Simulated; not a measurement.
## Polarisability and absorbance of two-dimensional CuTe (model structure)

Aim: how much light one layer of CuTe (model structure) absorbs, and at which energies. The structure is a model built here, which may or may not match a known phase.

Calculated with an electronic-structure code; DFT, PBE, plane-wave PAW, default files, scalar-relativistic, independent-particle optical response without local fields.

### 1. The structure

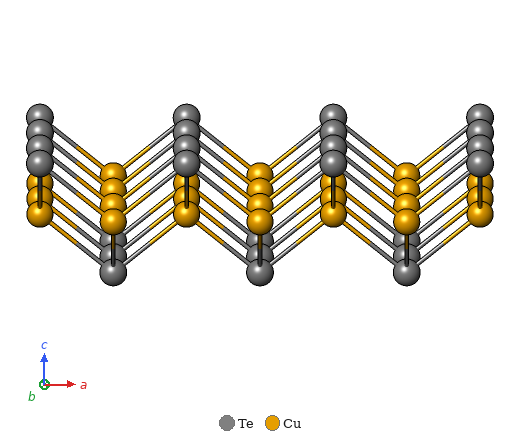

Start, viewed nearly edge on; tellurium grey, copper orange. 3×3×1 cells are drawn. Some periodic images of atoms are drawn too.

The cell holds 4 atoms: 2 Te and 2 Cu. Its edges and angles: a = 4.017 Å, b = 4.017 Å, c = 30.213 Å, α = 90.0°, β = 90.0°, γ = 90.0°. All Se replaced by Te in a single layer of CuSe. Vacuum lies along c. The height across the vacuum is the one that the program set for its solve, not the one typed.

### 2. Relaxation

The structure was built or cut out here, so it is relaxed before any spectrum is computed.

This step: DFT, PBE, plane-wave PAW, default files, scalar-relativistic, relaxation.

The input, input.yaml:

```yaml
crystal:
  lattice:
    - [4.01723152, 0.0, 0.0]
    - [0.0, 4.01723152, 0.0]
    - [0.0, 0.0, 19.01288089]
  atoms:
    - { symbol: Te, position: [0.0, 0.0, 0.58432615] }
    - { symbol: Te, position: [0.5, 0.5, 0.41567385] }
    - { symbol: Cu, position: [0.5, 0.0, 0.5] }
    - { symbol: Cu, position: [0.0, 0.5, 0.5] }
  periodic: [true, true, false]
kpoints:
  mp_grid: { grid: [7, 7, 1] }
scf:
  occupations: { method: fermi_dirac, width: 0.05 }
hamiltonian:
  xc: pbe
  pseudopotentials: { kind: paw }
output:
  forces: true
  stress: true
relax:
  f_tol: 0.02
  max_steps: 50
  cell: {}
```

Started as:

```bash
$ dft run input.yaml --threads 4 --pin off --max-ram 8192MiB --backend cpu --events-out ev --progress --plain --runs-dir out
```

Numbers of over 12 decimals in the logs are rounded to 6 here.

Log:

```text
Warning: crystal.periodic: the lattice vector that does not repeat stood 0.000° off the slab's normal, 19.013 Å along it as the deck builds it. The run solves the slab on a vector along the normal, 30.213 Å long, with every atom where it was (on the deck's vector they left 15.81 Å outside them, and the widest stretch free of ions among them is 1.60 Å). A fractional position that the run reports is one of the run's ce [...]
crystal.periodic: the lattice vector that does not repeat stood 0.000° off the slab's normal, 19.013 Å along it as the deck builds it. The run solves the slab on a vector along the normal, 30.213 Å long, with every atom where it was (on the deck's vector they left 15.81 Å outside them, and the widest stretch free of ions among them is 1.60 Å). A fractional position that the run reports is one of the run's cell, which [...]
Engine: dft, x86_64-unknown-linux-gnu
Pseudopotentials: kind: paw
Pseudopotential: Te, paw, valence charge 16, recommended cutoff 420 eV (normal), Te.paw
Pseudopotential: Cu, paw, valence charge 19, recommended cutoff 420 eV (normal), Cu.paw
Functional definition: PBE
  parameter kappa = 0.804
  parameter beta = 0.066725
  exchange = pbe_x(kappa = kappa, mu = beta*pi^2/3)
  correlation = pbe_c(beta = beta)
Crystal: 4 atoms, lattice volume = 487.584 Å³
Basis set: ecut = 420 eV, 9533 PW (Γ), exchange–correlation on 54×54×432 points (8 copies of the dense FFT grid, shifted against one another)
Bands: 42, of which v1, the nominal top of the filled ones, is band 35 counted from 1 (34 counted from 0)
Symmetry: 16 space group operations
Space group: P4/nmm (ITA 129), of the structure as read, at distance tolerance 7.9e-5 Å
k-points: 10 of 49
Non-local potential: Te, projectors of the file, l = 0: 2, l = 1: 2, l = 2: 2, l = 3: 2
Non-local potential: Cu, projectors of the file, l = 0: 3, l = 1: 2, l = 2: 3, l = 3: 1
PAW form: soft (Blöchl's): semilocal exchange-correlation on the pseudo side does not see the compensation charge
PAW one-centre angular grid: Te, 590 points (default); XC on 64 Gauss nodes
PAW one-centre angular grid: Cu, 590 points (default); XC on 64 Gauss nodes
Initial density: superposition of atomic densities (neutral atoms: chi_scale 0, normalization atom), corrected by the library's trained network
Initial wavefunctions: pseudopotential atomic-orbital guess
Functional: x = pbe(κ = 0.804, μ = 0.219515), c = pbe(β = 0.066725)
SCF iter   1: F=—  HF=-27210.221040 eV  |F-HF|=—  |Δ(HF+E_count)|=         —  Δρ=2.39e-3  dr2=4.60e-2  ethr=1.77e-3  ⟨swp⟩=14.3  Hψ=2590  notcnv=0  defer=10
preconditioner: auto → LDOS  [insulator: Δε(μ)=0.252 eV  Ē_g=8.187 eV  σ=0.050 eV  W_gap=0.75  n_scr=62 (ndim 8)  ℏωp=9.8 eV  f_vac=0.776  D(μ)=2.36/eV (n_scr^D=8)  ε∞_Penn≈2.4  β→1.0]
SCF iter   2: F=—  HF=-27210.217169 eV  |F-HF|=—  |Δ(HF+E_count)|=   3.87e-3  Δρ=9.37e-4  dr2=3.35e-3  ethr=6.57e-5  ⟨swp⟩=3.6  Hψ=1020  notcnv=0  defer=16
SCF iter   3: F=—  HF=-27210.218934 eV  |F-HF|=—  |Δ(HF+E_count)|=   1.77e-3  Δρ=6.32e-4  dr2=2.95e-3  ethr=4.79e-6  ⟨swp⟩=3.0  Hψ=866  notcnv=0  defer=16
SCF iter   4: F=—  HF=-27210.218887 eV  |F-HF|=—  |Δ(HF+E_count)|=   4.73e-5  Δρ=2.28e-4  dr2=5.77e-4  ethr=4.22e-6  ⟨swp⟩=3.1  Hψ=726  notcnv=0  defer=16
SCF iter   5: F=—  HF=-27210.218843 eV  |F-HF|=—  |Δ(HF+E_count)|=   4.39e-5  Δρ=1.22e-4  dr2=6.77e-5  ethr=8.25e-7  ⟨swp⟩=2.3  Hψ=576  notcnv=0  defer=16
SCF iter   6: F=—  HF=-27210.218997 eV  |F-HF|=—  |Δ(HF+E_count)|=   1.54e-4  Δρ=4.14e-5  dr2=7.68e-6  ethr=9.67e-8  ⟨swp⟩=3.1  Hψ=719  notcnv=0  defer=16
SCF iter   7: F=—  HF=-27210.218997 eV  |F-HF|=—  |Δ(HF+E_count)|=   3.86e-7  Δρ=8.68e-6  dr2=4.85e-7  ethr=1.10e-8  ⟨swp⟩=3.1  Hψ=720  notcnv=0  defer=16
SCF iter   8: F=-27210.218997 eV  HF=-27210.218997 eV  |F-HF|=1.62e-7  |Δ(HF+E_count)|=   9.98e-9  Δρ=1.56e-6  dr2=1.61e-8  ethr=1.43e-10  ⟨swp⟩=7.0  Hψ=1850  notcnv=0
SCF 1 converged in 8 iterations: F = -27210.218997 eV  dr2 = 1.61e-8
  greatest PAW one-centre occupation: 1.000 electrons in one spin orbital (limit 2), on the Cu atom at site 3 (counted from 0), in its partial waves of l = 0
relax step   1: F+E_penalty+E_count = -27210.21899700 eV  Δ(F+E_penalty+E_count) = +0.000e0 eV  max|allowed force component| = 8.368e-1 eV/Å  Δτ_max = 0.0000 Å  P = -0.239 N/m  Ω = 487.584 Å³  fix = [c, alpha, beta]  reactions: c +0.000 N/m  (8 SCF iters, dr2 threshold 1.00e-7 eV, accepted)
Crystal: 4 atoms, lattice volume = 468.272 Å³
Basis set: ecut = 420 eV, 9213 PW (Γ), exchange–correlation on 54×54×432 points (8 copies of the dense FFT grid, shifted against one another)
Initial density: handed on by an earlier stage of this run
Initial wavefunctions: those handed on with the density
iter 1 solved again at ethr=2.48e-5 eV; its pass at ethr=3.10e-3 eV (dr2=1.73e-2 eV) is discarded
SCF iter   1: F=—  HF=-27210.378370 eV  |F-HF|=—  |Δ(HF+E_count)|=         —  Δρ=2.55e-3  dr2=1.90e-2  ethr=2.48e-5  ⟨swp⟩=3.7  Hψ=2750  notcnv=0
preconditioner: auto → LDOS  [insulator: Δε(μ)=0.138 eV  Ē_g=7.934 eV  σ=0.050 eV  W_gap=0.52  n_scr=62 (ndim 8)  ℏωp=10.0 eV  f_vac=0.765  D(μ)=1.44/eV (n_scr^D=6)  ε∞_Penn≈2.6  β→1.0]
SCF iter   2: F=—  HF=-27210.381917 eV  |F-HF|=—  |Δ(HF+E_count)|=   3.55e-3  Δρ=1.80e-3  dr2=1.66e-2  ethr=2.48e-5  ⟨swp⟩=3.3  Hψ=825  notcnv=0
SCF iter   3: F=—  HF=-27210.378122 eV  |F-HF|=—  |Δ(HF+E_count)|=   3.79e-3  Δρ=1.02e-3  dr2=3.90e-3  ethr=2.38e-5  ⟨swp⟩=3.1  Hψ=918  notcnv=0
SCF iter   4: F=—  HF=-27210.377052 eV  |F-HF|=—  |Δ(HF+E_count)|=   1.07e-3  Δρ=3.49e-4  dr2=8.40e-4  ethr=5.57e-6  ⟨swp⟩=2.8  Hψ=710  notcnv=0  defer=2
SCF iter   5: F=—  HF=-27210.376924 eV  |F-HF|=—  |Δ(HF+E_count)|=   1.28e-4  Δρ=1.98e-4  dr2=1.65e-4  ethr=1.20e-6  ⟨swp⟩=2.5  Hψ=752  notcnv=0  defer=2
SCF iter   6: F=—  HF=-27210.377077 eV  |F-HF|=—  |Δ(HF+E_count)|=   1.53e-4  Δρ=6.68e-5  dr2=2.08e-5  ethr=2.36e-7  ⟨swp⟩=1.9  Hψ=558  notcnv=0  defer=2
SCF iter   7: F=-27210.377084 eV  HF=-27210.377079 eV  |F-HF|=5.28e-6  |Δ(HF+E_count)|=   1.46e-6  Δρ=7.27e-6  dr2=1.80e-7  ethr=5.71e-10  ⟨swp⟩=5.8  Hψ=2261  notcnv=0
SCF 2 converged in 7 iterations: F = -27210.377084 eV  dr2 = 1.80e-7
relax step   2: F+E_penalty+E_count = -27210.37708420 eV  Δ(F+E_penalty+E_count) = -1.581e-1 eV  max|allowed force component| = 1.299e-1 eV/Å  Δτ_max = 0.1475 Å  P = -1.875 N/m  Ω = 468.272 Å³  energy of the carried Pulay correction = +1.093e-3 eV  fix = [c, alpha, beta]  reactions: c +0.000 N/m  (7 SCF iters, dr2 threshold 4.00e-7 eV, accepted)
Crystal: 4 atoms, lattice volume = 440.628 Å³
Basis set: ecut = 420 eV, 8621 PW (Γ), exchange–correlation on 54×54×432 points (8 copies of the dense FFT grid, shifted against one another)
iter 1 solved again at ethr=5.35e-5 eV; its pass at ethr=3.10e-3 eV (dr2=3.74e-2 eV) is discarded
SCF iter   1: F=—  HF=-27210.441696 eV  |F-HF|=—  |Δ(HF+E_count)|=         —  Δρ=3.51e-3  dr2=4.12e-2  ethr=5.35e-5  ⟨swp⟩=3.4  Hψ=2682  notcnv=0
preconditioner: auto → LDOS  [insulator: Δε(μ)=0.158 eV  Ē_g=7.922 eV  σ=0.050 eV  W_gap=0.64  n_scr=62 (ndim 8)  ℏωp=10.3 eV  f_vac=0.759  D(μ)=1.94/eV (n_scr^D=8)  ε∞_Penn≈2.7  β→1.0]
SCF iter   2: F=—  HF=-27210.451818 eV  |F-HF|=—  |Δ(HF+E_count)|=   1.01e-2  Δρ=4.64e-3  dr2=6.76e-2  ethr=5.35e-5  ⟨swp⟩=3.6  Hψ=958  notcnv=0  defer=1
SCF iter   3: F=—  HF=-27210.434994 eV  |F-HF|=—  |Δ(HF+E_count)|=   1.68e-2  Δρ=1.40e-3  dr2=7.74e-3  ethr=5.35e-5  ⟨swp⟩=3.5  Hψ=917  notcnv=0  defer=6
SCF iter   4: F=—  HF=-27210.433715 eV  |F-HF|=—  |Δ(HF+E_count)|=   1.28e-3  Δρ=3.56e-4  dr2=7.67e-4  ethr=1.11e-5  ⟨swp⟩=2.9  Hψ=846  notcnv=0  defer=13
SCF iter   5: F=—  HF=-27210.433672 eV  |F-HF|=—  |Δ(HF+E_count)|=   4.24e-5  Δρ=1.09e-4  dr2=2.99e-5  ethr=1.10e-6  ⟨swp⟩=3.5  Hψ=855  notcnv=0  defer=14
SCF iter   6: F=—  HF=-27210.433838 eV  |F-HF|=—  |Δ(HF+E_count)|=   1.66e-4  Δρ=2.77e-5  dr2=2.51e-6  ethr=4.28e-8  ⟨swp⟩=3.2  Hψ=901  notcnv=0  defer=14
SCF iter   7: F=-27210.433838 eV  HF=-27210.433838 eV  |F-HF|=8.23e-7  |Δ(HF+E_count)|=   4.97e-7  Δρ=6.33e-6  dr2=1.67e-7  ethr=5.71e-10  ⟨swp⟩=6.9  Hψ=1866  notcnv=0
SCF 3 converged in 7 iterations: F = -27210.433838 eV  dr2 = 1.67e-7
relax step   3: F+E_penalty+E_count = -27210.43383839 eV  Δ(F+E_penalty+E_count) = -5.675e-2 eV  max|allowed force component| = 2.399e-1 eV/Å  Δτ_max = 0.0674 Å  P = -0.929 N/m  Ω = 440.628 Å³  energy of the carried Pulay correction = +2.738e-3 eV  fix = [c, alpha, beta]  reactions: c +0.000 N/m  (7 SCF iters, dr2 threshold 4.00e-7 eV, accepted)
[...]
relax step   4: F+E_penalty+E_count = -27210.44489279 eV  Δ(F+E_penalty+E_count) = -1.105e-2 eV  max|allowed force component| = 2.872e-2 eV/Å  Δτ_max = 0.0027 Å  P = -0.007 N/m  Ω = 430.799 Å³  energy of the carried Pulay correction = +3.346e-3 eV  fix = [c, alpha, beta]  reactions: c +0.000 N/m  (6 SCF iters, dr2 threshold 4.00e-7 eV, accepted)
[...]
relax step   5: F+E_penalty+E_count = -27210.44498342 eV  Δ(F+E_penalty+E_count) = -9.064e-5 eV  max|allowed force component| = 1.658e-3 eV/Å  Δτ_max = 0.0052 Å  P = +0.001 N/m  Ω = 431.795 Å³  energy of the carried Pulay correction = +3.284e-3 eV  fix = [c, alpha, beta]  reactions: c +0.000 N/m  (7 SCF iters, dr2 threshold 5.15e-8 eV, accepted)
Initial wavefunctions: pseudopotential atomic-orbital guess (no wavefunctions were taken with the density)
iter 1 solved again at ethr=1.42e-6 eV; its pass at ethr=3.10e-3 eV (dr2=9.91e-4 eV) is discarded
SCF iter   1: F=—  HF=-27210.441381 eV  |F-HF|=—  |Δ(HF+E_count)|=         —  Δρ=8.68e-5  dr2=5.99e-6  ethr=1.42e-6  ⟨swp⟩=4.9  Hψ=3977  notcnv=0  defer=1
preconditioner: auto → LDOS  [insulator: Δε(μ)=0.151 eV  Ē_g=8.055 eV  σ=0.050 eV  W_gap=0.61  n_scr=62 (ndim 8)  ℏωp=10.4 eV  f_vac=0.760  D(μ)=1.85/eV (n_scr^D=8)  ε∞_Penn≈2.7  β→1.0]
SCF iter   2: F=—  HF=-27210.441339 eV  |F-HF|=—  |Δ(HF+E_count)|=   4.16e-5  Δρ=3.09e-4  dr2=2.93e-4  ethr=8.56e-9  ⟨swp⟩=4.4  Hψ=1131  notcnv=0
SCF iter   3: F=—  HF=-27210.441274 eV  |F-HF|=—  |Δ(HF+E_count)|=   6.49e-5  Δρ=3.29e-5  dr2=2.03e-5  ethr=8.56e-9  ⟨swp⟩=3.6  Hψ=982  notcnv=0
SCF iter   4: F=—  HF=-27210.441289 eV  |F-HF|=—  |Δ(HF+E_count)|=   1.52e-5  Δρ=1.18e-4  dr2=3.68e-5  ethr=8.56e-9  ⟨swp⟩=3.4  Hψ=962  notcnv=0  recentre
SCF iter   5: F=—  HF=-27210.441282 eV  |F-HF|=—  |Δ(HF+E_count)|=   7.58e-6  Δρ=8.47e-6  dr2=4.21e-7  ethr=8.56e-9  ⟨swp⟩=2.9  Hψ=909  notcnv=0
SCF iter   6: F=—  HF=-27210.441284 eV  |F-HF|=—  |Δ(HF+E_count)|=   2.43e-6  Δρ=1.62e-6  dr2=6.04e-9  ethr=6.01e-10  ⟨swp⟩=3.4  Hψ=872  notcnv=0
SCF iter   7: F=—  HF=-27210.441285 eV  |F-HF|=—  |Δ(HF+E_count)|=   7.44e-7  Δρ=3.21e-7  dr2=2.11e-10  ethr=8.63e-12  ⟨swp⟩=3.1  Hψ=822  notcnv=0
SCF iter   8: F=—  HF=-27210.441285 eV  |F-HF|=—  |Δ(HF+E_count)|=   2.67e-8  Δρ=1.11e-7  dr2=3.15e-11  ethr=1.00e-12  ⟨swp⟩=2.4  Hψ=717  notcnv=0
SCF iter   9: F=-27210.441285 eV  HF=-27210.441285 eV  |F-HF|=4.37e-11  |Δ(HF+E_count)|=  4.04e-10  Δρ=3.02e-8  dr2=2.25e-12  ethr=1.00e-12  ⟨swp⟩=9.0  Hψ=2338  notcnv=0
SCF 6 converged in 9 iterations: F = -27210.441285 eV  dr2 = 2.25e-12
relax step   6: F+E_penalty+E_count = -27210.44128490 eV  Δ(F+E_penalty+E_count) = +3.699e-3 eV  max|allowed force component| = 1.722e-3 eV/Å  Δτ_max = 0.0000 Å  P = +0.003 N/m  Ω = 431.795 Å³  fix = [c, alpha, beta]  reactions: c +0.000 N/m  stress off target by 3.33e-3 N/m on what of the cell is left free  SCF on the basis re-selected at this cell (its energy is not comparable with the rows above)  (9 SCF iters)
basis re-selected at this cell: Δ(F+E_penalty+E_count) = +3.699e-3 eV, ΔP = +0.003 N/m vs the last step (what re-selecting the basis moved, of the pressure what is left beyond the Pulay correction that the steps carried, after the strain that the cell walked since its last selection, with what the two solves' SCF thresholds leave and, on support functions, any second-order correction that the steps lacked; it is no m [...]
SCF converged after 9 iterations
Free energy (F): -27210.441285 eV
Harris-Foulkes:  -27210.441285 eV  (|F-HF|=4.37e-11)
Internal energy: -27210.424991 eV  (E = F + TS)
E sigma→0 (E₀):  -27210.433138 eV
Entropy (-TS):   -0.016293 eV (-4.073 meV/atom)
Fermi energy:    -4.797424 eV
--- Per-component energies (eV) ---
  E_band       = -2488.596632
  E_kinetic    = 959.099626
  E_local      = -200581.781599  (includes V_loc(G=0)·N_el)
  E_nonlocal   = 164.632590
  E_hartree    = 99539.314192
  E_xc         = -425.803630
  E_vxc        = -436.839237  (∫ρ·V_xc dr)
  E_paw        = -12655.266226  (= ΣΔE_a)
  E_vpaw       = -1672.336785  (= ΣTr[D̂ρ^β])
  E_aug_tail   = 0.000239  (compensation charges beyond the density's cutoff)
  E_ewald      = 85789.379816
  E_smearing   = -0.016293  (= −TS)
  E_closure    = 0.000000  (closes the sum)
  Σ components = -27210.441285   (vs F -27210.441285, Δ=0.00e0)
--- Forces (eV/Å), atoms counted from 1 ---
  atom   1  Te    -0.00000000     0.00000000    -0.00172217
  atom   2  Te    -0.00000000     0.00000000     0.00172217
  atom   3  Cu     0.00000000     0.00000000    -0.00000000
  atom   4  Cu     0.00000000     0.00000000     0.00000000
  max |Σ_I F_I| component: 2.17e-19 eV/Å
--- 2D stress c σ (N/m, compression-positive) ---
        0.003329       0.000000       0.000000
        0.000000       0.003329       0.000000
        0.000000       0.000000       0.000000
  P = ½ c Tr σ = 0.0033 N/m
--- Relaxed structure (5 steps of the walk, 5 accepted, 1 SCFs on fresh bases) ---
  F+E_penalty+E_count = -27210.44128490 eV   max|allowed force component| = 1.722e-3 eV/Å   (the final SCF, on the basis selected at the relaxed cell)
  cell:  # Å, volume = 431.7948 Å³
    - [3.780427, 0, 0.0]
    - [0, 3.780427, 0.0]
    - [0.0, 0.0, 30.213132]
  atoms:
    - { symbol: Te, position: [0, 0, 0.374564] }
    - { symbol: Te, position: [0.5, 0.5, 0.254728] }
    - { symbol: Cu, position: [0.5, 0, 0.314646] }
    - { symbol: Cu, position: [0, 0.5, 0.314646] }
```

The job ended after 20 s (4 threads of Intel Xeon 6975P-C (Granite Rapids), shared host; peak memory 0.96 GiB).

With the open boundary the program solves in a cell lengthened to 30.2 Å along the normal; volumes below are of that cell.

Step by step:

```csv
step,energy less that of the first step (eV),largest force component (eV/Å),volume (Å³)
1,0.0000,0.8368,487.58
2,-0.1581,0.1299,468.27
3,-0.2148,0.2399,440.63
4,-0.2259,0.0287,430.80
5,-0.2260,0.0017,431.79
6*,-0.2223,0.0017,431.79
```

Relaxation steps marked * repeat the geometry before them on a plane-wave basis chosen anew for their cell, so energy and pressure can jump there.

The run keeps the 16 symmetry operations that it works with, so distortions that break them were not tested.

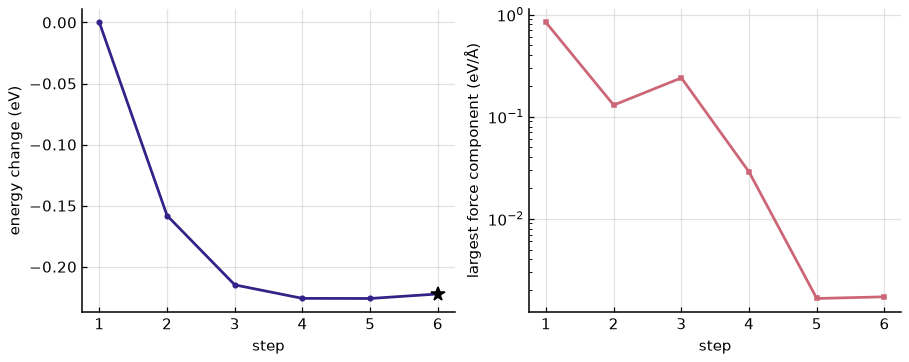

Energy and largest force along the relaxation. Stars mark steps on a basis chosen anew.

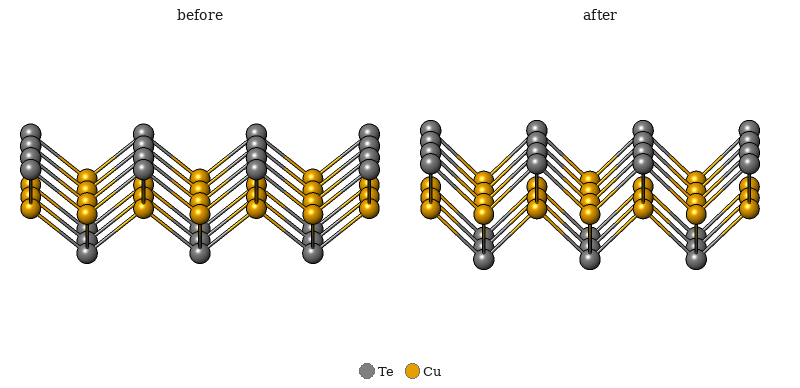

The structure before and after the relaxation, drawn at the same scale.

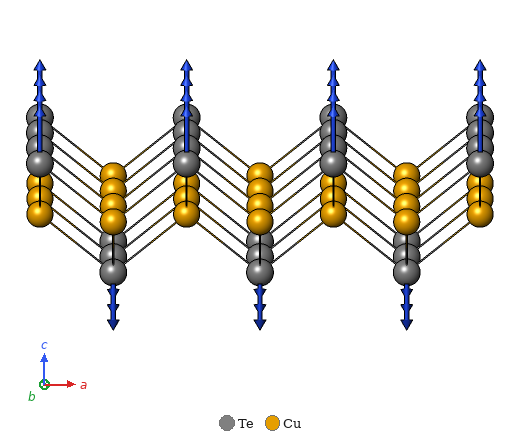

Displacements in the relaxation, exaggerated, measured against the changing cell; the longest in the cell stands for 0.21 Å. 3×3×1 cells are drawn. Some periodic images of atoms are drawn too.

```csv
cell as run,before,after,change
a (Å),4.017,3.780,-5.9 %
b (Å),4.017,3.780,-5.9 %
```

The atoms that moved most (Å, along periodic axes as changes of fractional coordinates times the final cell, across vacuum about the mean position):

```csv
atom,dx,dy,dz,length
Te1,0.000,0.000,0.207,0.207
Te2,0.000,0.000,-0.207,0.207
```

The relaxed structure:

```xyz
4
Lattice="3.7804 0.0000 0.0000 0.0000 3.7804 0.0000 0.0000 0.0000 30.2131" Properties=species:S:1:pos:R:3
Te    0.0000    0.0000   11.3167
Te    1.8902    1.8902    7.6961
Cu    1.8902    0.0000    9.5064
Cu    0.0000    1.8902    9.5064
```

The relaxation ends with a largest force component of 0.0017 eV/Å.

[end of part 1 of 2]

[Logs are printed without paths, hosts, clocks, repeated set-up lines and the standing remarks that a program may print on its own settings, such as how far it seeks lower states.]

[Hosts, paths, dates, database ids (printed as entryN), source tags and the programs' standing remarks are cut or masked in the printed files.]
